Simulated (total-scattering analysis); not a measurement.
# G(r) of a liquid mixture of trimethyl phosphate and ethylene glycol

788 atoms of a liquid mixture of trimethyl phosphate and ethylene glycol at 340 K were simulated by classical molecular dynamics, MMFF94 bonds, angles, torsions, charges and radii (Halgren, J. Comput. Chem. 17, 490 (1996)) in harmonic and 12-6 forms. The density is 1.20 g/cm³, the mean pressure 0.2 GPa at fixed volume. All curves are averages over 8.4 ps.

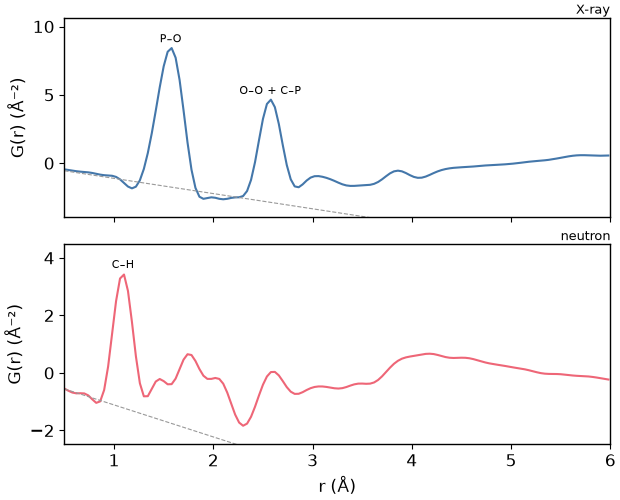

In the X-ray curve the peak at 1.57 Å comes mainly from P–O pairs and that at 2.57 Å from O–O and C–P pairs together. In the neutron curve the peak at 1.09 Å comes mainly from C–H pairs. X-rays bring out P–O (17 % of their weight at Q = 0, 2 % for neutrons), neutrons H–H (31 % against 2 %). Hydrogen is taken as deuterium. The dashed line is −4πρ₀r, with 0.0885 atoms per Å³; G(r) runs along it at small r, where there are no pairs. The curves include the broadening of a measurement up to Q = 25 Å⁻¹ with a Lorch window.

Cost of the run (LAMMPS, dynamics of 48300 steps in all, P11H105C35O46, 788 atoms): 2.1 min of wall time on 1 thread of Arm Neoverse V2, shared host.

[The MMFF94 radii named for the starting cell were scaled by 0.96; in molecules described by MMFF94, hydrogen bound to N, O or S took a small fixed 12-6 site in their place.]
